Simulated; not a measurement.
# SrO (Fm-3m): Te_O, q = 0, part 2 of 2

Wanted: the geometry of Te_O at charge 0 in SrO (Fm-3m), and the states that it brings. We take a cell of 24 host atoms with 1 O taken out and 1 Te put in.

Plane-wave PAW DFT, r2SCAN; relaxation and single points of a defect supercell.

So far: Starting point; Geometry, r2SCAN.

## (3) Levels and charges at this geometry

Level of this step: plane-wave PAW DFT, r2SCAN; single point of a neutral defect supercell on the structure relaxed with r2SCAN; PAW set soft_1.

Defect states can disperse in a cell of this size, so the energy is taken again at a 2×2×2 shifted mesh, on the relaxed structure. This run also reports how far each state near the gap is spread.

The sampling is now a 2×2×2 shifted mesh.

q0.point/input.yaml

```yaml
crystal:
  checkpoint: "../q0.relax.run"
  host: checkpoint
basis:
  ecutwfc: 500
  xc_grid: 2
hamiltonian:
  xc: r2scan
  pseudopotentials: { kind: paw, paw: { folder: soft_1 } }
kpoints:
  mp_grid: { grid: [2, 2, 2], shift: [0.5, 0.5, 0.5] }
scf:
  occupations: { method: fermi_dirac, width: 0.01 }
  max_iter: 100
output:
  forces: true
  eigenvalues: true
  charged_corrections:
    epsilon: 3.86
    static_epsilon: 21.43
    defect_position: [0.5, 0.5, 0.666667]
  eigenstates: { localisation: true }
  populations: true
  band_densities: [{ bands: [v1, v1] }, { bands: [c1, c1] }]
  write_density: true
  write_potential: true
  volumetric_format: npy
  elf: true
checkpoint:
  read: "../q0.relax.run"
  write: "../q0.point.run"
  compress: false
  write_wavefunctions: false
  write_every: 100000
```

Started as:

```sh
dft run input.yaml --threads 8 --pin off --max-ram 15073MiB --backend cpu --events-out ev --progress --plain --runs-dir out
```

Numbers of over 12 decimals in the logs are rounded to 6 here.

The program printed:

```text
[...]
crystal.checkpoint: the structure is that of <dir>, a `relax` run, at its step 8: its result, under r2scan at a charge of 0 e; 24 atoms read, 0 with a starting moment; crystal.structure_sha256 for this input is
[...]
Crystal: 24 atoms, lattice volume = 412.229 Å³
Basis set: ecut = 500 eV, 10419 PW (Γ), exchange–correlation on 108×108×160 points (8 copies of the dense FFT grid, shifted against one another)
Bands: 125, of which v1, the nominal top of the filled ones, is band 101 counted from 1 (100 counted from 0)
Symmetry: 1 space group operations
[...]
k-points: 4 of 8 (time reversal used)
[...]
SCF iter   7: F=-55946.975857 eV  HF=-55946.975857 eV  |F-HF|=2.07e-9  |Δ(HF+E_count)|=  1.60e-10  Δρ=2.72e-6  dr2=2.13e-8  dr2_τ=3.09e-9  ethr=4.95e-11  ⟨swp⟩=15.8  Hψ=4536  notcnv=0
SCF 1 converged in 7 iterations: F = -55946.975857 eV  dr2 = 2.13e-8
[...]
SCF converged after 7 iterations
Free energy (F): -55946.975857 eV
[...]
Internal energy: -55946.975857 eV  (E = F + TS)
E sigma→0 (E₀):  -55946.975857 eV
Fermi energy:    10.547047 eV
[...]
--- Forces (eV/Å), atoms counted from 1 ---
  atom   1  Sr     0.02812382     0.02323569     0.06881280
  atom   2  O     -0.08852692    -0.08990851     0.04747002
  [... 2 atoms left out ...]
  atom   5  Sr    -0.01101937    -0.01044928    -0.00654106
  atom   6  O      0.00440768     0.00398125    -0.00019376
  [... 2 atoms left out ...]
  atom   9  Sr    -0.15285054    -0.00855726     0.02200258
  [... 1 atom left out ...]
  atom  11  Sr     0.00455561     0.15024804    -0.02068008
  atom  12  O      0.00070639     0.00041489    -0.00012296
  [... 2 atoms left out ...]
  atom  15  Sr    -0.00819567    -0.15291426     0.02053009
  [... 1 atom left out ...]
  atom  17  Sr     0.14660924     0.00362594    -0.02245307
  atom  18  O      0.00131672     0.00035045    -0.00066385
  [... 2 atoms left out ...]
  atom  21  Sr     0.00966148     0.01035722     0.00306265
  [... 2 atoms left out ...]
  atom  24  Te     0.00277795     0.00242007     0.00178469
  max |Σ_I F_I| component: 7.72e-3 eV/Å
--- Band table (eV) ---
[...]
[... further k-points left out ...]
--- Löwdin populations: 24 sites ---
  site symbol       q [e]
     0     Sr      8.3291
     1      O      7.3986
  [... 2 atoms left out ...]
     4     Sr      8.3402
     5      O      7.3724
  [... 2 atoms left out ...]
     8     Sr      8.3388
  [... 1 atom left out ...]
    10     Sr      8.3388
    11      O      7.3639
  [... 2 atoms left out ...]
    14     Sr      8.3388
  [... 1 atom left out ...]
    16     Sr      8.3388
    17      O      7.3639
  [... 2 atoms left out ...]
    20     Sr      8.3402
  [... 2 atoms left out ...]
    23     Te     17.2747
  spilling = 0.017697 (of n_electrons = 202.000000)
--- Band densities, each state counted as filled ---
  window                                       electrons  max residual (eV)  cut levels
  bands: [v1, v1]                               2.000000             2.7e-9           0
  bands: [c1, c1]                               2.000000             4.0e-4           0
```

Run time: 15 s. Hardware: 8 threads of Arm Neoverse V1, shared host; peak memory 1.6 GiB.

Under r2SCAN at a 2×2×2 shifted mesh the largest force component on this structure is 0.15 eV/Å, so it isn't at rest in these settings.

From eigenstates.tsv, first k-point; energies on the run's zero. The participation number counts the atoms that a state is spread over, of 24; bands count from 0.

```tsv
spin	band	energy (eV)	occupation	participation	largest share on	share
both	95	8.112	2.00	7.2	O12	0.20
both	96	8.182	2.00	7.7	O12	0.19
both	97	8.255	2.00	7.0	O18	0.21
both	98	8.628	2.00	5.1	Te24	0.42
both	99	8.762	2.00	4.1	Te24	0.47
both	100	8.909	2.00	3.9	Te24	0.45
both	101	12.178	0.00	20.8	Sr11	0.07
both	102	12.923	0.00	21.5	Sr5	0.07
both	103	12.936	0.00	19.7	Sr9	0.07
both	104	13.375	0.00	20.8	Sr1	0.07
both	105	13.436	0.00	21.0	Sr5	0.07
```

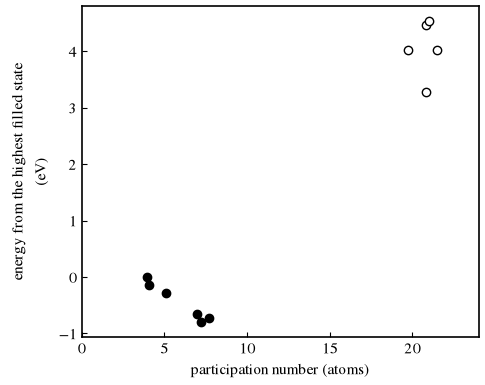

States next to the filling edge at the first k-point: energy against spread. Filled marks are occupied, open marks empty.

Under r2SCAN at the first k-point of a 2×2×2 shifted mesh, the highest filled state is spread over 4 of 24 atoms, and the lowest empty one, 3.27 eV above it, is spread over 21 of 24 atoms.

Valence electrons by atom (Löwdin), nearest atoms first, with the excess over far atoms of the same element, which can also hold differences between inequivalent host sites (the log counts sites from 0):

```tsv
atom	distance from the centre (Å)	electrons	excess
Te24	0.01	17.275	-
Sr11	2.85	8.339	0.010
Sr9	2.85	8.339	0.010
Sr17	2.86	8.339	0.010
Sr15	2.86	8.339	0.010
Sr5	2.86	8.340	0.011
Sr21	2.86	8.340	0.011
O6	3.64	7.372	-0.008
```

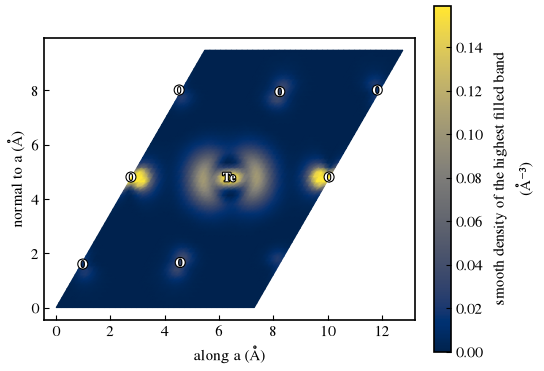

Smooth density of the highest filled band in the ac plane at fractional y = 0.500, through the centre, with atoms of O and Te within 0.45 Å of it.

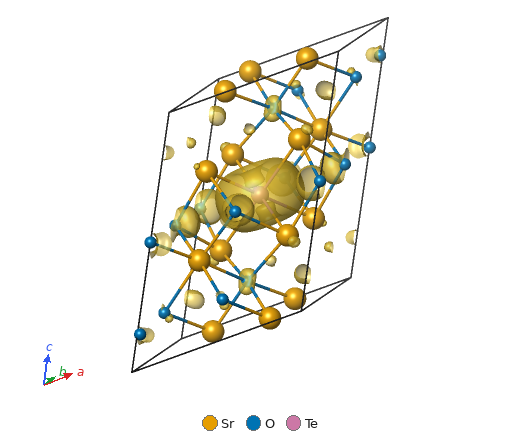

Surface of smooth density of the highest filled band = 0.018 Å⁻³, which holds about 70 % of the integral of its size. Bonds to atoms that aren't drawn are left out.

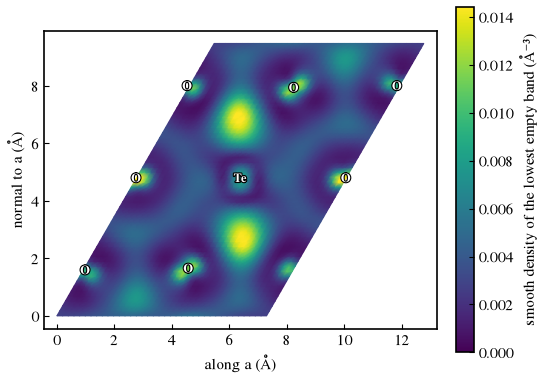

Smooth density of the lowest empty band in the ac plane at fractional y = 0.500, through the centre, with atoms of O and Te within 0.45 Å of it.

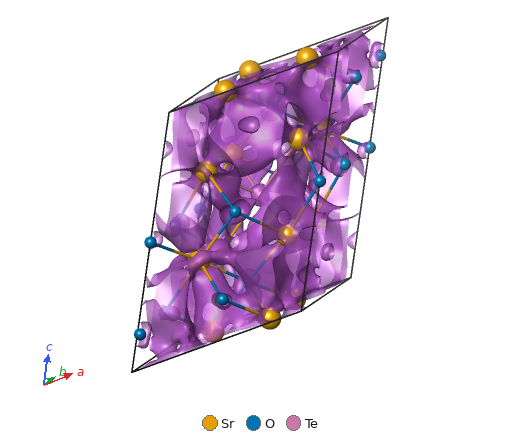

Surface of smooth density of the lowest empty band = 0.0044 Å⁻³, which holds about 70 % of the integral of its size. Bonds to atoms that aren't drawn are left out.

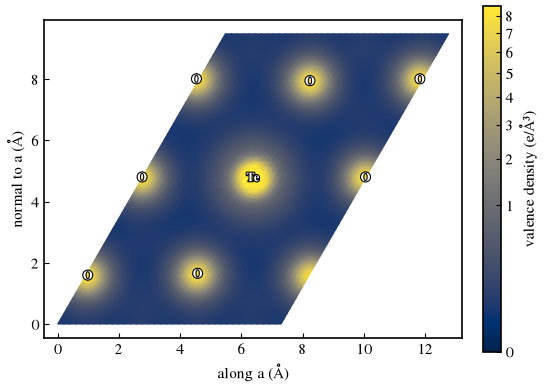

Valence density in the ac plane at fractional y = 0.500, through the centre, with atoms of O and Te within 0.45 Å of it. It is the smooth field of the valence electrons, not physical close to the nuclei. The colour scale is stretched toward low values.

## (4) A series in k-mesh

q0.s0/input.yaml

```yaml
crystal:
  checkpoint: "../q0.relax.run"
  host: checkpoint
basis:
  ecutwfc: 500
  xc_grid: 2
hamiltonian:
  xc: r2scan
  pseudopotentials: { kind: paw, paw: { folder: soft_1 } }
kpoints:
  mp_grid: { grid: [1, 1, 1] }
scf:
  occupations: { method: fermi_dirac, width: 0.01 }
  max_iter: 100
output:
  forces: true
  eigenvalues: true
  charged_corrections:
    epsilon: 3.86
    static_epsilon: 21.43
    defect_position: [0.5, 0.5, 0.666667]
checkpoint:
  read: "../q0.relax.run"
  write: "../q0.s0.run"
  compress: false
  write_wavefunctions: false
  write_every: 100000
```

Single points on the same structure, on Arm Neoverse V1, shared host:

```tsv
setting	threads	energy less the last (eV)	largest force (eV/Å)	SCF cycles	time	peak memory (GiB)
1x1x1 Gamma	8	0.8414	0.185	8	2.9 s	0.71
1x1x1 quarter point	8	0.1569	0.010	2	2.8 s	0.82
1x1x1 zone corner	8	-0.3941	0.150	8	3.7 s	0.85
2x2x2 Gamma	8	0.0267	0.153	7	13 s	2.6
3x3x3 Gamma	8	0.0000	0.157	7	39 s	2.8
```

## (5) Outcome

```yaml
charge: 0
total_moment: none, the run has no spin polarisation
energy_gained_in_the_first_finished_relaxation_of_this_state_as_set_up: 4.95 eV, from the randomly displaced start
largest_displacement_from_the_ideal_sites: 0.29 Å
neighbours_of_te24: Sr 2.85, Sr 2.85, Sr 2.85, Sr 2.85, Sr 2.86, Sr 2.86 Å
move_of_te24_off_its_site: 0.00 Å
highest_filled_state_at_the_first_k_point: spread over 4 of 24 atoms
lowest_empty_state_at_the_first_k_point: 3.27 eV above it, spread over 21 of 24 atoms
```

At charge 0 the cell relaxes by 4.95 eV from its start (a figure that depends in part on that start) in its first finished relaxation; after the last one (r2SCAN) atoms stand up to 0.29 Å from the ideal sites; at the first k-point the highest filled state is spread over 4 of 24 atoms and the lowest empty one lies 3.27 eV above it. The energy fell by 4.955 eV from the randomly displaced start; against the sites as typed, Sr5 ends farthest off, by 0.29 Å, once the mean shift is taken out. What this leaves open: the images are only 7.3 Å apart; r2SCAN makes the gap too small and tends to spread out bound carriers; spin–orbit coupling, which can matter with heavy atoms, is left out; force components of up to 0.15 eV/Å remain in a run at the final settings.

[Logs are printed without paths, hosts, clocks, repeated set-up lines and the standing remarks that a program may print on its own settings, such as how far it seeks lower states.]

[Hosts, paths, dates, database ids (printed as entryN), source tags and the programs' standing remarks are cut or masked in the printed files.]

[A defect's name tells the site on which it was built; relaxed atoms can leave that site.]

[For some hosts the program warned that the k-mesh of the response run may be too coarse for force constants and the static dielectric constant; such warnings are not shown here.]
